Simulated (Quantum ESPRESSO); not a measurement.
## Bands by layer and vacuum level of the (100) face of rock-salt LiF (16-atom slab)

Wanted: the bands by layer, the work function or ionisation potential, and valence spectra of the (100) face of rock-salt LiF (16-atom slab).

Method: DFT, PBEsol, plane waves, ultrasoft GBRV pseudopotentials, scalar-relativistic, in Quantum ESPRESSO 7.5.

**1. The structure**

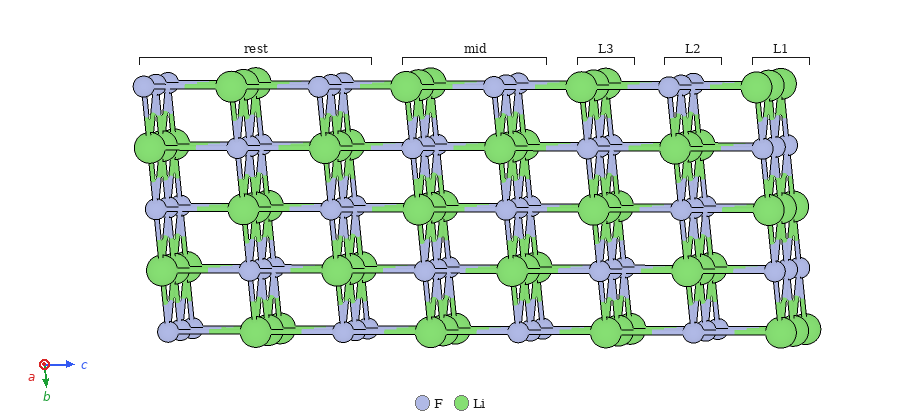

The starting structure, seen from the side, with the c axis across the page (fluorine light blue, lithium green). 2×2×1 cells are drawn. Some periodic images of atoms are drawn too.

The cell holds 16 atoms: 8 F and 8 Li. Its edges and angles: a = 2.848 Å, b = 4.028 Å, c = 30.098 Å, α = 90.0°, β = 90.0°, γ = 135.0°. It derives from LiF. How the cell was made: stoichiometric; both faces alike; atoms in the cell: 16. Regions: L1, 2 atoms (1 Li and 1 F); L2, 2 atoms (1 Li and 1 F); L3, 2 atoms (1 Li and 1 F); mid, 4 atoms (2 F and 2 Li); rest, 6 atoms (3 F and 3 Li). Vacuum lies along c.

**2. Relaxing the atoms**

The cut or typed positions aren't at rest, and spectra shift with geometry, so the relaxation comes first. 4 atoms are held to stand for the bulk.

relax.in reads:

```
&control
  calculation = 'relax'
  prefix = 'pes'
  outdir = './tmp'
  pseudo_dir = './pp'
  tprnfor = .true.
  nstep = 45
  forc_conv_thr = 0.00117
/
&system
  ibrav = 0
  nat = 16
  ntyp = 2
  ecutwfc = 40.0
  ecutrho = 200.0
  occupations = 'smearing'
  nbnd = 53
  smearing = 'fd'
  degauss = 0.00147
/
&electrons
  conv_thr = 9.6e-08
  mixing_beta = 0.3
  electron_maxstep = 120
  mixing_mode = 'local-TF'
/
&ions
/
ATOMIC_SPECIES
F 18.9984 f_pbesol_v1.4.uspp.F.UPF
Li 6.9400 li_pbesol_v1.4.uspp.F.UPF
CELL_PARAMETERS angstrom
 2.848226115 0.000000000 0.000000000
 -2.848226115 2.848226115 0.000000000
 0.000000000 0.000000000 30.098000000
ATOMIC_POSITIONS crystal
F 1.000000000 0.500000000 0.734201608
Li 1.000000000 1.000000000 0.734201608
F 1.000000000 1.000000000 0.667286863
Li 1.000000000 0.500000000 0.667286863
F 1.000000000 0.500000000 0.600372118
Li 1.000000000 1.000000000 0.600372118
F 1.000000000 1.000000000 0.533457373 0 0 0
Li 1.000000000 0.500000000 0.533457373 0 0 0
F 1.000000000 0.500000000 0.466542627 0 0 0
Li 1.000000000 1.000000000 0.466542627 0 0 0
F 1.000000000 1.000000000 0.399627882
Li 1.000000000 0.500000000 0.399627882
F 1.000000000 0.500000000 0.332713137
Li 1.000000000 1.000000000 0.332713137
F 1.000000000 1.000000000 0.265798392
Li 1.000000000 0.500000000 0.265798392
K_POINTS automatic
10 10 1 0 0 0
```

Started as:

```
$ OMP_NUM_THREADS=1 mpirun -n 4 pw.x -nk 4 -in relax.in > relax.out
```

The log of the run:

```text
Program PWSCF v.7.5 starts

     This program is part of the open-source Quantum ESPRESSO suite
     for quantum simulation of materials; please cite
         "P. Giannozzi et al., J. Phys.:Condens. Matter 21 395502 (2009);
         "P. Giannozzi et al., J. Phys.:Condens. Matter 29 465901 (2017);
         "P. Giannozzi et al., J. Chem. Phys. 152 154105 (2020);
          URL
     in publications or presentations arising from this work. More details at

     Parallel version (MPI & OpenMP), running on       4 processor cores
     Number of MPI processes:                 4
     Threads/MPI process:                     1

     MPI processes distributed on     1 nodes
     171424 MiB available memory on the printing compute node when the environment starts

     Current dimensions of program PWSCF are:
     Max number of different atomic species (ntypx) = 10
     Max number of k-points (npk) =  40000
     Max angular momentum in pseudopotentials (lmaxx) =  4
     Message from routine setup:
     using ibrav=0 with symmetry is DISCOURAGED, use correct ibrav instead

     K-points division:     npool     =       4
     Subspace diagonalization in iterative solution of the eigenvalue problem:
     a serial algorithm will be used

     G-vector sticks info
     --------------------
     sticks:   dense  smooth     PW     G-vecs:    dense   smooth      PW
     Sum         465     373    121                78593    56321   10169

     Using Slab Decomposition

     bravais-lattice index     =            0
     lattice parameter (alat)  =       5.3824  a.u.
     unit-cell volume          =    1647.7191 (a.u.)^3
     number of atoms/cell      =           16
     number of atomic types    =            2
     number of electrons       =        80.00
     number of Kohn-Sham states=           53
     kinetic-energy cutoff     =      40.0000  Ry
     charge density cutoff     =     200.0000  Ry
     scf convergence threshold =      9.6E-08
     mixing beta               =       0.3000
     number of iterations used =            8  local-TF  mixing
     energy convergence thresh.=      1.0E-04
     force convergence thresh. =      1.2E-03
     Exchange-correlation= SLA  PW   PSX  PSC
                           (   1   4  10   8   0   0   0)
     nstep                     =           45

     celldm(1)=   5.382367  celldm(2)=   0.000000  celldm(3)=   0.000000
     celldm(4)=   0.000000  celldm(5)=   0.000000  celldm(6)=   0.000000

     crystal axes: (cart. coord. in units of alat)
               a(1) = (   1.000000   0.000000   0.000000 )
               a(2) = (  -1.000000   1.000000   0.000000 )
               a(3) = (   0.000000   0.000000  10.567279 )

     reciprocal axes: (cart. coord. in units 2 pi/alat)
               b(1) = (  1.000000  1.000000 -0.000000 )
               b(2) = (  0.000000  1.000000  0.000000 )
               b(3) = (  0.000000 -0.000000  0.094632 )

     PseudoPot. # 1 for F  read from file:
     ./pp/f_pbesol_v1.4.uspp.F.UPF
     Pseudo is Ultrasoft, Zval =  7.0
     Generated by new atomic code, or converted to UPF format
     Using radial grid of  799 points,  4 beta functions with:
                l(1) =   0
                l(2) =   0
                l(3) =   1
                l(4) =   1
     Q(r) pseudized with  8 coefficients,  rinner =    0.950   0.950   0.950

     PseudoPot. # 2 for Li read from file:
     ./pp/li_pbesol_v1.4.uspp.F.UPF
     Pseudo is Ultrasoft, Zval =  3.0
     Generated by new atomic code, or converted to UPF format
     Using radial grid of  751 points,  5 beta functions with:
                l(1) =   0
                l(2) =   0
                l(3) =   0
                l(4) =   1
                l(5) =   1
     Q(r) pseudized with 10 coefficients,  rinner =    1.150   1.150   1.150

     atomic species   valence    mass     pseudopotential
     F                 7.00    18.99840     F ( 1.00)
     Li                3.00     6.94000     Li( 1.00)

     16 Sym. Ops., with inversion, found ( 8 have fractional translation)

   Cartesian axes

     site n.     atom                  positions (alat units)
         1        F      tau(   1) = (   0.5000000   0.5000000   7.7585132  )
         2        Li     tau(   2) = (   0.0000000   1.0000000   7.7585132  )
         3        F      tau(   3) = (   0.0000000   1.0000000   7.0514065  )
         4        Li     tau(   4) = (   0.5000000   0.5000000   7.0514065  )
         5        F      tau(   5) = (   0.5000000   0.5000000   6.3442997  )
         6        Li     tau(   6) = (   0.0000000   1.0000000   6.3442997  )
         7        F      tau(   7) = (   0.0000000   1.0000000   5.6371929  )
         8        Li     tau(   8) = (   0.5000000   0.5000000   5.6371929  )
         9        F      tau(   9) = (   0.5000000   0.5000000   4.9300861  )
        10        Li     tau(  10) = (   0.0000000   1.0000000   4.9300861  )
        11        F      tau(  11) = (   0.0000000   1.0000000   4.2229793  )
        12        Li     tau(  12) = (   0.5000000   0.5000000   4.2229793  )
        13        F      tau(  13) = (   0.5000000   0.5000000   3.5158725  )
        14        Li     tau(  14) = (   0.0000000   1.0000000   3.5158725  )
        15        F      tau(  15) = (   0.0000000   1.0000000   2.8087658  )
        16        Li     tau(  16) = (   0.5000000   0.5000000   2.8087658  )

     number of k points=    21  Fermi-Dirac smearing, width (Ry)=  0.0015
                       cart. coord. in units 2pi/alat
        k(    1) = (   0.0000000   0.0000000   0.0000000), wk =   0.0200000
        k(    2) = (   0.0000000   0.1000000   0.0000000), wk =   0.0800000
        k(    3) = (   0.0000000   0.2000000   0.0000000), wk =   0.0800000
        k(    4) = (   0.0000000   0.3000000   0.0000000), wk =   0.0800000
        k(    5) = (   0.0000000   0.4000000   0.0000000), wk =   0.0800000
        k(    6) = (   0.0000000  -0.5000000   0.0000000), wk =   0.0400000
        k(    7) = (   0.1000000   0.1000000   0.0000000), wk =   0.0800000
        k(    8) = (   0.1000000   0.2000000   0.0000000), wk =   0.1600000
        k(    9) = (   0.1000000   0.3000000   0.0000000), wk =   0.1600000
        k(   10) = (   0.1000000   0.4000000   0.0000000), wk =   0.1600000
        k(   11) = (   0.1000000   0.5000000   0.0000000), wk =   0.0800000
        k(   12) = (   0.2000000   0.2000000   0.0000000), wk =   0.0800000
        k(   13) = (   0.2000000   0.3000000   0.0000000), wk =   0.1600000
        k(   14) = (   0.2000000   0.4000000   0.0000000), wk =   0.1600000
[...]
XML data file
     NEW-OLD atomic charge density approx. for the potential

[...]
per-process dynamical memory:   113.9 Mb

     Self-consistent Calculation

[...]
Threshold (ethr) on eigenvalues was too large:
     Diagonalizing with lowered threshold

[...]
negative rho (up
[... cut ...]
1
[...]
k = 0.3000 0.4000 0.0000 (  7015 PWs)   bands (ev):

[...]
k = 0.3000 0.5000 0.0000 (  7014 PWs)   bands (ev):

[...]
10.3907  10.3907  10.7594  10.7594  11.1671

          k = 0.4000 0.4000 0.0000 (  6994 PWs)   bands (ev):

[...]
11.2107  11.3861  11.4264  11.4500  11.5185

          k = 0.4000 0.5000 0.0000 (  6984 PWs)   bands (ev):

[...]
11.1322  11.1322  11.6375  11.6376  11.8368

          k =-0.5000-0.5000 0.0000 (  6984 PWs)   bands (ev):

[...]
11.5773  11.5774  11.7832  11.7832  12.0597

     the Fermi energy is    -1.7420 ev

!    total energy              =    -505.25248922 Ry
[...]
smearing contrib. (-TS)   =       0.00000000 Ry
     internal energy E=F+TS    =    -505.25248922 Ry

     The total energy is F=E-TS. E is the sum of the following terms:
     one-electron contribution =   -6019.99186667 Ry
     hartree contribution      =    3029.62642565 Ry
     xc contribution           =    -101.24722837 Ry
     ewald contribution        =    2586.36018017 Ry

     convergence has been achieved in  18 iterations

     Forces acting on atoms (cartesian axes, Ry/au):

[...]
atom    9 type  1   force =     0.00000000    0.00000000    0.00004792
     atom   10 type  2   force =     0.00000000    0.00000000    0.00010109
     atom   11 type  1   force =     0.00000000   -0.00000000    0.00014727
     atom   12 type  2   force =     0.00000000   -0.00000000    0.00094108
     atom   13 type  1   force =     0.00000000    0.00000000    0.00161475
     atom   14 type  2   force =     0.00000000   -0.00000000   -0.00087224
     atom   15 type  1   force =     0.00000000    0.00000000    0.00014035
     atom   16 type  2   force =     0.00000000    0.00000000   -0.00007969

     Total force =     0.002933     Total SCF correction =     0.000064
     Energy error            =      2.1E-05 Ry
     Gradient error          =      1.6E-03 Ry/Bohr

     number of scf cycles    =  17
     number of bfgs steps    =  16

     energy             old  =    -505.2524680111 Ry
     energy             new  =    -505.2524892231 Ry

     CASE: energy            _new < energy            _old

     new trust radius        =       0.0144632581 bohr
     new conv_thr            =       0.0000000010 Ry

ATOMIC_POSITIONS (crystal)
[...]
F                1.0000000000        0.5000000000        0.6002383985
Li               1.0000000000        1.0000000000        0.6003334600
F                1.0000000000        1.0000000000        0.5334573730    0   0   0
Li               1.0000000000        0.5000000000        0.5334573730    0   0   0
F                1.0000000000        0.5000000000        0.4665426270    0   0   0
Li               1.0000000000        1.0000000000        0.4665426270    0   0   0
F                1.0000000000        1.0000000000        0.3997616015
Li               1.0000000000        0.5000000000        0.3996665400
F                1.0000000000        0.5000000000        0.3334376766
Li               1.0000000000        1.0000000000        0.3331581693
F                1.0000000000        1.0000000000        0.2663806626
Li               1.0000000000        0.5000000000        0.2684983063

     XML data file
     NEW-OLD atomic charge density approx. for the potential

[...]
per-process dynamical memory:   114.0 Mb

     Self-consistent Calculation

[...]
total energy              =    -505.25251164 Ry
     estimated scf accuracy    <       0.00000049 Ry

     iteration # 12     ecut=    40.00 Ry     beta= 0.30
     Davidson diagonalization with overlap
     ethr =  6.16E-10,  avg # of iterations =  2.0

     negative rho (up, down):  2.471E-04 0.000E+00

     total cpu time spent up to now is     1260.1 secs

     total energy              =    -505.25251162 Ry
     estimated scf accuracy    <       0.00000019 Ry

     iteration # 13     ecut=    40.00 Ry     beta= 0.30
     Davidson diagonalization with overlap
     ethr =  2.37E-10,  avg # of iterations =  2.0

     negative rho (up, down):  2.294E-04 0.000E+00

     total cpu time spent up to now is     1264.2 secs

     total energy              =    -505.25251162 Ry
     estimated scf accuracy    <       0.00000010 Ry

     iteration # 14     ecut=    40.00 Ry     beta= 0.30
     Davidson diagonalization with overlap
     ethr =  1.21E-10,  avg # of iterations =  2.0

     negative rho (up, down):  2.094E-04 0.000E+00

     total cpu time spent up to now is     1268.5 secs

     total energy              =    -505.25251166 Ry
     estimated scf accuracy    <       0.00000004 Ry

     iteration # 15     ecut=    40.00 Ry     beta= 0.30
     Davidson diagonalization with overlap
     ethr =  5.25E-11,  avg # of iterations =  1.2

     negative rho (up, down):  2.071E-04 0.000E+00

     total cpu time spent up to now is     1272.3 secs

     total energy              =    -505.25251167 Ry
     estimated scf accuracy    <       0.00000002 Ry

     iteration # 16     ecut=    40.00 Ry     beta= 0.30
     Davidson diagonalization with overlap
     ethr =  2.49E-11,  avg # of iterations =  1.5

     negative rho (up, down):  2.017E-04 0.000E+00

     total cpu time spent up to now is     1276.2 secs

     total energy              =    -505.25251168 Ry
     estimated scf accuracy    <       0.00000001 Ry

     iteration # 17     ecut=    40.00 Ry     beta= 0.30
     Davidson diagonalization with overlap
     ethr =  1.26E-11,  avg # of iterations =  2.0

     negative rho (up, down):  2.002E-04 0.000E+00

     total cpu time spent up to now is     1280.6 secs

     total energy              =    -505.25251168 Ry
     estimated scf accuracy    <          3.2E-09 Ry

     iteration # 18     ecut=    40.00 Ry     beta= 0.30
     Davidson diagonalization with overlap
     ethr =  3.97E-12,  avg # of iterations =  2.0

     negative rho (up, down):  2.007E-04 0.000E+00

     total cpu time spent up to now is     1285.0 secs

     total energy              =    -505.25251168 Ry
     estimated scf accuracy    <          2.4E-09 Ry

     iteration # 19     ecut=    40.00 Ry     beta= 0.30
     Davidson diagonalization with overlap
     ethr =  2.96E-12,  avg # of iterations =  2.0

     negative rho (up, down):  1.990E-04 0.000E+00

     total cpu time spent up to now is     1288.6 secs

     End of self-consistent calculation

          k = 0.0000 0.0000 0.0000 (  7139 PWs)   bands (ev):

[...]
7.7483   8.6468   9.0362  10.1598  10.3007

          k = 0.0000 0.1000 0.0000 (  7087 PWs)   bands (ev):

[...]
4.0107   4.0580   4.8424   5.6941   6.0521   6.5564   6.7279   7.4448
     7.8445   8.7131   9.0639  10.2398  10.2890

          k = 0.0000 0.2000 0.0000 (  7081 PWs)   bands (ev):

   -43.5489 -43.5489 -43.4039 -43.3996 -43.3838 -43.3698 -43.3561 -43.3422
   -22.9800 -22.9523 -22.8506 -22.7207 -22.5751 -22.4433 -22.2481 -22.2470
    -5.8807  -5.6890  -5.3784  -5.0496  -4.7497  -4.5958  -4.4122  -4.3542
    -4.0850  -4.0394  -3.9992  -3.9755  -3.8220  -3.7912  -3.7577  -3.6361
    -3.5322  -3.4484  -3.3652  -3.3415  -3.3000  -3.2908  -3.1759  -3.1678
     4.5373   4.5799   5.3864   6.2338   6.5287   6.8665   7.1419   7.6419
     7.9972   8.9283   9.0161  10.1442  10.4029

          k = 0.0000 0.3000 0.0000 (  7075 PWs)   bands (ev):

   -43.5412 -43.5412 -43.3901 -43.3880 -43.3749 -43.3652 -43.3545 -43.3429
   -22.8784 -22.8645 -22.7841 -22.6873 -22.5754
```

It took 25 min on 4 MPI ranks of Arm Neoverse V2, shared host.

The steps of the relaxation:

| step | energy less that of the first step (eV) | largest force (eV/Å) |
| --- | --- | --- |
| 1 | 0.0000 | 0.3285 |
| 2 | -0.0064 | 0.2731 |
| 3 | -0.0117 | 0.2141 |
| 4 | -0.0169 | 0.1281 |
| 5 | -0.0193 | 0.0514 |
| 6 | -0.0195 | 0.0531 |
| 7 | -0.0198 | 0.0509 |
| 8 | -0.0202 | 0.0452 |
| 9 | -0.0206 | 0.0352 |
| 10 | -0.0209 | 0.0378 |
| 11 | -0.0210 | 0.0454 |
| 12 | -0.0212 | 0.0454 |
| 13 | -0.0215 | 0.0333 |
| 14 | -0.0216 | 0.0393 |
| 15 | -0.0218 | 0.0507 |
| 16 | -0.0220 | 0.0527 |
| 17 | -0.0223 | 0.0415 |
| 18 | -0.0226 | 0.0376 |
| 19 | -0.0228 | 0.0392 |
| 20 | -0.0229 | 0.0340 |
| 21 | -0.0231 | 0.0238 |

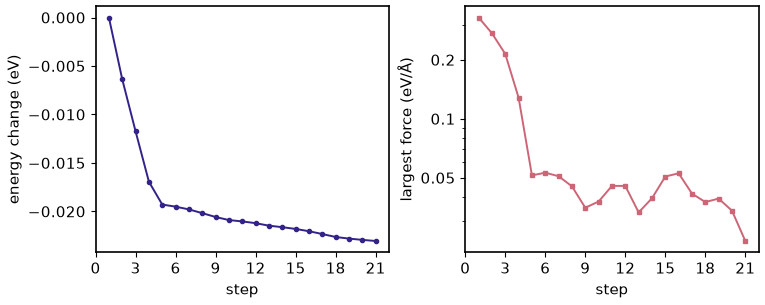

Energy and largest force along the relaxation.

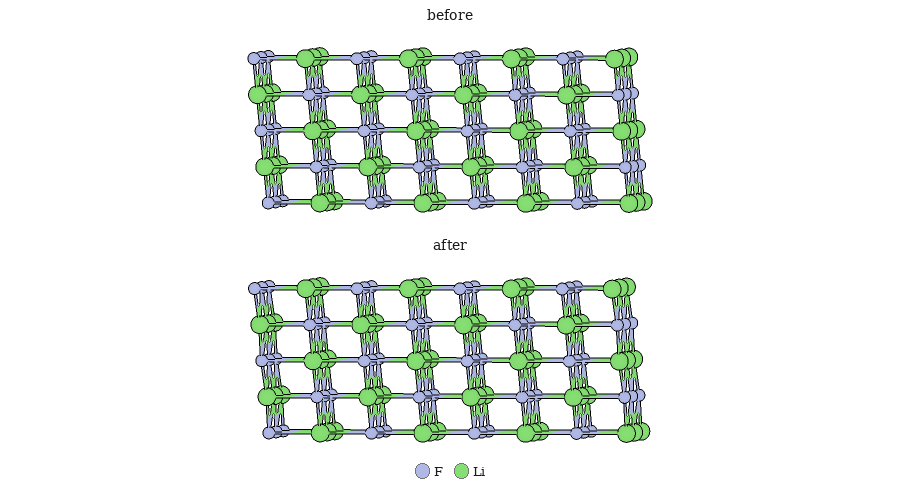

The structure before and after the relaxation, drawn at the same scale.

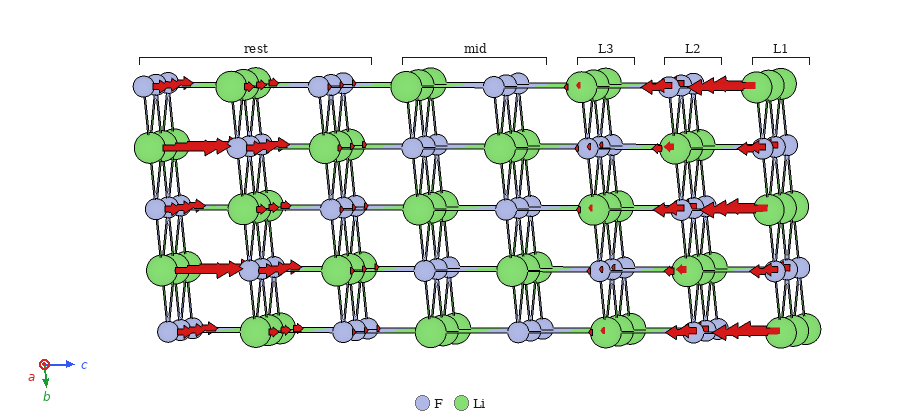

Displacements in the relaxation, exaggerated; the longest in the cell stands for 0.09 Å. 2×2×1 cells are drawn. Some periodic images of atoms are drawn too.

The atoms that moved most (Å):

| atom | dx | dy | dz | length |
| --- | --- | --- | --- | --- |
| Li2 | 0.000 | 0.000 | -0.091 | 0.091 |
| Li16 | 0.000 | 0.000 | 0.091 | 0.091 |
| F13 | 0.000 | 0.000 | 0.032 | 0.032 |
| F3 | 0.000 | 0.000 | -0.032 | 0.032 |
| F15 | 0.000 | 0.000 | 0.027 | 0.027 |
| F1 | 0.000 | 0.000 | -0.027 | 0.027 |
| Li14 | 0.000 | 0.000 | 0.017 | 0.017 |
| Li4 | 0.000 | 0.000 | -0.017 | 0.017 |

Numbers from this step:

```
free energy       : -6874.3110 eV
Fermi energy      : -1.728 eV
gap on the k-mesh : 6.929 eV
```

The relaxation ends 1.4 meV an atom lower, with a reported largest force of 0.024 eV/Å.

[end of part 1 of 4]

[Logs are printed without paths, hosts, clocks, repeated set-up lines and the standing remarks that a program may print on its own settings, such as how far it seeks lower states.]

[Hosts, paths, dates, database ids (printed as entryN), source tags and the programs' standing remarks are cut or masked in the printed files.]

[Maps of the electrostatic potential energy from the unnamed code leave out the sawtooth potential of an applied field or a dipole correction, so their vacuum need not be flat; work functions include it.]
